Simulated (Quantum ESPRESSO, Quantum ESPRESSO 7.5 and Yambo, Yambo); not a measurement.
## How the form of the self-energy moves the gap of HfS2 (P-3m1)

Aim: compare treatments of exchange, screening and correlation for the gap of HfS2 (P-3m1).

Calculated with Quantum ESPRESSO 7.5 and Yambo 5.3.0; PBE and many-body steps on it, plane waves.

**Experimental background.**

- Gap 1.96 eV: fundamental indirect gap, quoted from earlier experiment; bulk crystal (quoted in “Stress-Tuned Optical Transitions in Layered 1T-MX2 (M= Hf, Zr, Sn; X= S, Se) Crystals”, 2022, arxiv:2210.12074).

**1. Set-up**

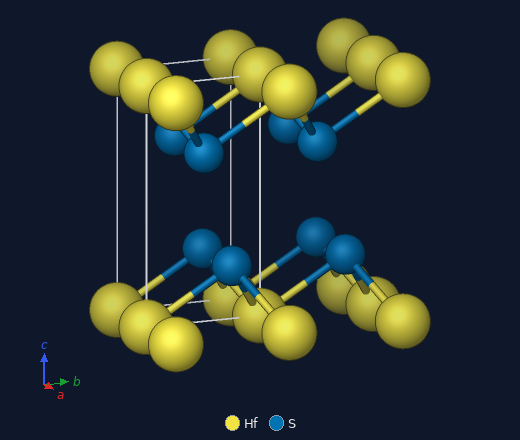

The starting structure, seen slightly off an axis (hafnium yellow, sulfur blue). 2×2×1 cells are drawn. Bonds to atoms that aren't drawn are left out. Some periodic images of atoms are drawn too.

Geometry: measured lattice (from a paper); atoms relaxed with PBE; the structure entry is the Materials Project's. The runs that relaxed it are not among those shown. Spin-orbit coupling is left out unless a step names it.

**2. Empty states on the mesh, 6×6×4 mesh, 291 bands**

This step: Quantum ESPRESSO 7.5; DFT, PBE, plane waves, norm-conserving pseudopotentials.

The sums over transitions need many empty states on a uniform mesh; this step solves for them.

Contents of pw.in:

```
&control
  calculation = 'nscf'
  prefix = 'x'
  outdir = 'o'
  pseudo_dir = 'pseudo'
/
&system
  ibrav = 0
  nat = 3
  ntyp = 2
  ecutwfc = 50.0
  nbnd = 291
  force_symmorphic = .true.
/
&electrons
  conv_thr = 1e-9
  electron_maxstep = 80
  diago_full_acc = .true.
  diago_thr_init = 5e-6
/
ATOMIC_SPECIES
  Hf 178.49 Hf.upf
  S 32.06 S.upf
CELL_PARAMETERS angstrom
  3.6349998021 0.0000000459 0.0000000000
  -1.8174999408 3.1480021484 0.0000000000
  0.0000000000 0.0000000000 5.8500000000
ATOMIC_POSITIONS crystal
  Hf 0.0000000000 0.0000000000 0.0000000000
  S 0.6666666667 0.3333333333 0.7533873486
  S 0.3333333333 0.6666666667 0.2466126514
K_POINTS automatic
  6 6 4 0 0 0
```

Launch:

```console
$ OMP_NUM_THREADS=1 mpirun -n 4 pw.x -nk 4 -in pw.in > pw.out
```

Log:

```text
Program PWSCF v.7.5 starts

     This program is part of the open-source Quantum ESPRESSO suite
     for quantum simulation of materials; please cite
         "P. Giannozzi et al., J. Phys.:Condens. Matter 21 395502 (2009);
         "P. Giannozzi et al., J. Phys.:Condens. Matter 29 465901 (2017);
         "P. Giannozzi et al., J. Chem. Phys. 152 154105 (2020);
     in publications or presentations arising from this work. More details at

     Atomic positions and unit cell read from directory:
     o/x.save/

     Message from routine setup:
[...]
k = 0.0000 0.0000-0.3107 (  2688 PWs)   bands (ev):

[...]
54.3850  54.3850  55.1506  55.3319  55.6667  55.6667  56.7586  57.5501
     [... 25 further rows ...]
   140.8280 142.0896 142.6943 143.1139 143.1139 144.3970 144.3970 144.9966
   145.4920 145.6118 145.6118

          k =-0.0000 0.1925 0.0000 (  2707 PWs)   bands (ev):

     [... further k-points ...]

     highest occupied, lowest unoccupied level (ev):     7.3612    8.3855

     XML data file, pseudopotentials, collected wavefunctions

=------------------------------------------------------------------------------=
   JOB DONE.
=------------------------------------------------------------------------------=
```

Run time: 88 s. Hardware: 4 MPI ranks of Intel Xeon Platinum 8259CL at 2.50GHz (Skylake/Cascade Lake), shared host; peak memory 0.53 GiB; 5.9 min of CPU time.

This step gave:

```yaml
gap: 1.024 eV
k_of_the_valence_top: 0, 0, 0
k_of_the_conduction_bottom: 0, -0.5, -0.5
least_direct_gap: 1.903 eV
k_points_computed: 24
lowest_point_of_the_top_converged_band_above_the_valence_top: 137.4986 eV
```

On this mesh the gap is 1.024 eV.

The density comes from a self-consistent run that is not shown.

**3. Conversion and set-up**

This step: Yambo 5.3.0; conversion and set-up on PBE, plane waves, norm-conserving pseudopotentials.

The states are converted to the many-body program's format and the q mesh is built.

Launch:

```console
$ (cd o/x.save; p2y > p2y.log; mv SAVE ../..); yambo > setup.log
```

Log:

```text
 Yambo, version 5.3.0

 [02] CORE Variables Setup
 =========================

  [02.01] Unit cells
  ==================

  Cell kind             :  HCP
  Atoms in the cell     :  Hf  S
  number of Hf atoms    :  1
  number of S  atoms    :  2

  List of atomic masses
  Mass of Hf    :  178.4900
  Mass of S     :  32.06000

  List of atomic coordinates    : [cc]
  Hf1       :  0.000000  0.000000  0.000000  order 1
  S1       :  3.434577  1.982954  8.328620  order 2
  S2       : -0.504212E-7   3.96591      2.72628     order 3

[...]
Q [ 1]         [rlu]:  0.000000  0.000000  0.000000
 Q [ 2]         [rlu]:  0.000000  0.000000  0.250000
 Q [ 3]         [rlu]:  0.000000  0.000000 -0.500000
[...]
Q [ 8]         [rlu]:  0.19402E-17  0.33333      0.25000
 Q [ 9]         [rlu]:  0.19402E-17  0.33333     -0.50000
 Q [10]         [rlu]: -0.29102E-17 -0.50000       0.0000
     [... 12 further rows ...]
 Q [23]         [rlu]:  0.19402E-17  0.33333     -0.25000
 Q [24]         [rlu]: -0.166667  0.500000 -0.250000

  [03.01] X indexes
  =================

   [03.01.01] Sigma indexes
   ========================

 [06] Game Over & Game summary
```

**4. G0W0, Godby-Needs plasmon pole**

Now the one-shot GW correction: screening in the RPA, then the self-energy of the levels asked for.

This step: G0W0 on PBE, plane waves, norm-conserving pseudopotentials.

Contents of gw2.in:

```
HF_and_locXC
gw0
dyson
ppa
em1d
rim_cut
RandQpts= 1000000
RandGvec= 1 RL
EXXRLvcs= 50 Ry
VXCRLvcs= 200 Ry
Chimod= "HARTREE"
% BndsRnXp
 1 | 125 |
%
NGsBlkXp= 10 Ry
% LongDrXp
 1 | 1 | 1 |
%
% GbndRnge
 1 | 125 |
%
DysSolver= "n"
ExtendOut
PPAPntXp= 27.21138 eV
% QPkrange
 1 | 1 | 11 | 14 |
 12 | 12 | 11 | 14 |
 8 | 8 | 11 | 14 |
%
```

Launch:

```console
$ OMP_NUM_THREADS=1 mpirun -n 4 yambo -F gw2.in -J gw2 -C gw2 > gw2.log
```

Log:

```text
 Yambo, version 5.3.0

 [02] CORE Variables Setup
 =========================

  [... cell, symmetries and grids as in the set-up ...]

  [02.05] Energies & Occupations
  ==============================

  [X] === General ===
  [X] Electronic Temperature                        :  0.000000  0.000000 [eV K]
  [X] Bosonic    Temperature                        :  0.000000  0.000000 [eV K]
  [X] Finite Temperature mode                       : no
  [X] El. density                                   :  0.35852E+24 [cm-3]
  [X] Fermi Level                                   :  7.361181 [eV]

  [X] === Gaps and Widths ===
  [X] Conduction Band Min                           :  1.024320 [eV]
  [X] Valence Band Max                              :  0.000000 [eV]
  [X] Filled Bands                                  :  12
  [X] Empty Bands                                   :   13  291
  [X] Direct Gap                                    :  1.902512 [eV]
  [X] Direct Gap localized at k                     :   8
  [X] Indirect Gap                                  :  1.024320 [eV]
  [X] Indirect Gap between kpts                     :   1  12
  [X] Last valence band width                       :  1.966079 [eV]
  [X] 1st conduction band width                     :  1.693782 [eV]

 [03] Transferred momenta grid and indexing
 ==========================================

 IBZ Q-points                                      :  24
 BZ  Q-points                                      :  144

 K/Q-points units:
 rlu = crystal or reduced units; cc = cartesian coordinates; iku = interal k-units

 Q [ 1]         [rlu]:  0.000000  0.000000  0.000000
 Q [ 2]         [rlu]:  0.000000  0.000000  0.250000
 Q [ 3]         [rlu]:  0.000000  0.000000 -0.500000
 Q [ 4]         [rlu]:  0.97008E-18  0.16667       0.0000
 Q [ 5]         [rlu]:  0.97008E-18  0.16667      0.25000
 Q [ 6]         [rlu]:  0.97008E-18  0.16667     -0.50000
 Q [ 7]         [rlu]:  0.19402E-17  0.33333       0.0000
 Q [ 8]         [rlu]:  0.19402E-17  0.33333      0.25000
 Q [ 9]         [rlu]:  0.19402E-17  0.33333     -0.50000
 Q [10]         [rlu]: -0.29102E-17 -0.50000       0.0000
     [... 12 further rows ...]
 Q [23]         [rlu]:  0.19402E-17  0.33333     -0.25000
 Q [24]         [rlu]: -0.166667  0.500000 -0.250000

 [04] Coloumb potential Random Integration (RIM)
 ===============================================

  [04.01] RIM initialization
  ==========================

  * Diagonal components only detected *

  8 x (sBL volume)        :  0.030505 [a.u.]
  sBZ random points       :  1000000
  Points outside the sBZ  :   7994252
  RL volume               :  0.549095 [a.u.]
  Integrated volume       :  0.549490 [a.u.]

  [04.02] RIM integrals
  =====================

  Gamma point sphere radius             :  0.056677 [a.u.]
  Points outside the sphere             :   799596
  [Int_sBZ(q=0) 1/q^2]*(Vol_sBZ)^(-1/3) =:  7.696334
                                 should be <:  7.795600

  Summary of Coulomb integrals for non-metallic bands |Q|[au] RIM/Bare

  Q [1] 0.100000E-4 0.987267 * Q [2] 0.142091 0.997993
  Q [4] 0.176033 1.082887 * Q [5] 0.226224 1.046306
  Q [22] 0.226224 1.044877 * Q [3] 0.284181 1.005970
  Q [13] 0.304899 1.028800 * Q [6] 0.334285 1.011919
  Q [14] 0.336382 1.022188 * Q [7] 0.352067 1.021675
  Q [23] 0.379658 1.017251 * Q [8] 0.379658 1.017729
[...]
Q [18] 0.545594 1.007704 * Q [11] 0.546881 1.009394
  Q [12] 0.599707 1.006933 * Q [19] 0.609797 1.007673
  Q [20] 0.626133 1.007174 * Q [21] 0.672764 1.005630

 [WARNING] [Xp] User bands 1-125 break level degeneracy

 [05] Dipoles
 ============

  [05.01] Setup: observables and procedures
  =========================================

  [WARNING] [x,Vnl] slows the Dipoles computation. To neglect it rename the ns.kb_pp file

 [06] Dynamic Dielectric Matrix (PPA)
 ====================================

 [WR./gw2//ndb.pp]---------------------------------------------------------------
  Brillouin Zone Q/K grids (IBZ/BZ)                :   24  144   24  144
  RL vectors                                       :   3501 [WF]
  Coulomb cutoff potential                         : none
  Electronic Temperature                           :  0.000000 [K]
  Bosonic    Temperature                           :  0.000000 [K]
  PPA    diel. fun.  energies                      : Perdew, Burke & Ernzerhof(X)+Perdew, Burke & Ernzerhof(C)
  wavefunctions                                    : Perdew, Burke & Ernzerhof(X)+Perdew, Burke & Ernzerhof(C)
  Global Gauge                                     : length
  X matrix size                                    :  251
  X band range                                     :    1  125
  X e/h energy range                               : -1.000000 -1.000000 [eV]
  X Time ordering                                  : R
  X Hxc Kernel                                     : HARTREE
  X Drude frequency                                :  0.000000  0.000000
  X poles                                          :  100.0000 [o/o]
  RL vectors in the sum                            :   3501
  [r,Vnl] included                                 : yes
  Field direction                                  :  0.577350E-5  0.577350E-5  0.577350E-5
  BZ energy Double Grid                            : no
  BZ energy DbGd points                            : 0
  BZ Q point size factor                           : -1.000000
  X Optical Averaged directions                    : none

 [07] Local Exchange-Correlation + Non-Local Fock
 ================================================

 [VXC] Plane waves :  21577
 [EXS] Plane waves :  2731

 QP @ state[ 1 ] K range:  1  1
 QP @ state[ 1 ] b range:  11  14
 QP @ state[ 2 ] K range:   8   8
 QP @ state[ 2 ] b range:  11  14
 QP @ state[ 3 ] K range:  12  12
 QP @ state[ 3 ] b range:  11  14

 [xc] Functional : Perdew, Burke & Ernzerhof(X)+Perdew, Burke & Ernzerhof(C)
 [xc] LIBXC used to calculate xc functional
  PP Number of Atomic Species                      :  2
  NLCC RL compoments                               :  21577
  PP Number of Atomic Species                      :  2
  NLCC RL compoments                               :  21577

 [xc] E_xc :  -10.53219 [Ha]
      E_xc :  -21.06438 [Ry]

  Local XC kind (lXC) : Perdew, Burke & Ernzerhof(X)+Perdew, Burke & Ernzerhof(C)
  Non-Local XC kind (nlXC) : Hartree-Fock

  Corrections @ K [1] :  [eV]
 <11|nlXC|11> = -16.01664  0.13245E-17 <11|lXC|11> = -13.66741  0.000000
 <12|nlXC|12> = -15.85230 -0.87945E-17 <12|lXC|12> = -13.45462  0.000000
 <13|nlXC|13> = -7.973094 -0.48506E-18 <13|lXC|13> = -13.37318  0.000000
 <14|nlXC|14> = -7.973331  0.28443E-17 <14|lXC|14> = -13.37318  0.000000

  Corrections @ K [8] :  [eV]
 <11|nlXC|11> = -15.97020 -0.35864E-17 <11|lXC|11> = -13.28209  0.18882E-15
 <12|nlXC|12> = -15.91569  0.22877E-16 <12|lXC|12> = -13.28488  0.000000
[...]
Corrections @ K [12] :  [eV]
[...]
<12|nlXC|12> = -16.01541  0.32094E-17 <12|lXC|12> = -13.18379  0.000000
 <13|nlXC|13> = -7.829674  0.37779E-17 <13|lXC|13> = -12.33175  0.000000
 <14|nlXC|14> = -7.985028 -0.16061E-18 <14|lXC|14> = -14.61668  0.000000

 [08] Dyson equation: Newton solver
 ==================================

  [08.01] G0W0 (W PPA)
  ====================

  [  GW  ] Bands range     :    1  125
  [GW/PPA] G damping       :  0.100000 [eV]

  QP @ state[ 1 ] K range:  1  1
  QP @ state[ 1 ] b range:  11  14
  QP @ state[ 2 ] K range:   8   8
  QP @ state[ 2 ] b range:  11  14
  QP @ state[ 3 ] K range:  12  12
  QP @ state[ 3 ] b range:  11  14

   Sc/G bands                                       :    1  125
   Sc/G damping                                     :  0.100000 ev
   Sc bands terminator                              : no
   Sx RL components                                 :  2731

   QP @ state[ 1 ] K range                          :  1  1
   QP @ state[ 1 ] b range                          :  11  14
   QP @ state[ 2 ] K range                          :   8   8
   QP @ state[ 2 ] b range                          :  11  14
   QP @ state[ 3 ] K range                          :  12  12
   QP @ state[ 3 ] b range                          :  11  14
   GF energies kind                                 : Perdew, Burke & Ernzerhof(X)+Perdew, Burke & Ernzerhof(C)
   GF WF`s kind                                     : Perdew, Burke & Ernzerhof(X)+Perdew, Burke & Ernzerhof(C)
   Xs energies kind                                 : Perdew, Burke & Ernzerhof(X)+Perdew, Burke & Ernzerhof(C)
   Xs WF`s kind                                     : Perdew, Burke & Ernzerhof(X)+Perdew, Burke & Ernzerhof(C)

 [11] Game Over & Game summary
```

This step gave:

```yaml
g0w0_gap_on_the_points_computed: 2.135 eV
starting_gap_on_the_mesh: 1.024 eV
k_of_the_valence_top: 0, 0, 0
k_of_the_conduction_bottom: 0, -0.5, -0.5
least_direct_g0w0_gap_on_the_computed_points: 3.061 eV
z_at_the_valence_top: 0.7800
z_at_the_conduction_bottom: 0.8000
```

The gap on the mesh goes from 1.02 eV to 2.14 eV, a correction of +1.11 eV.

[end of part 1 of 2]

[Paths, hosts, dates, memory and timing lines, banners, echoed tables and standing remarks are left out of the program output.]

[Logs are printed without paths, hosts, clocks, repeated set-up lines and the standing remarks that a program may print on its own settings, such as how far it seeks lower states.]

[Runs of the session that timed out or met a known fault of the program may be left out.]

[Hosts, paths, dates, database ids (printed as entryN), source tags and the programs' standing remarks are cut or masked in the printed files.]
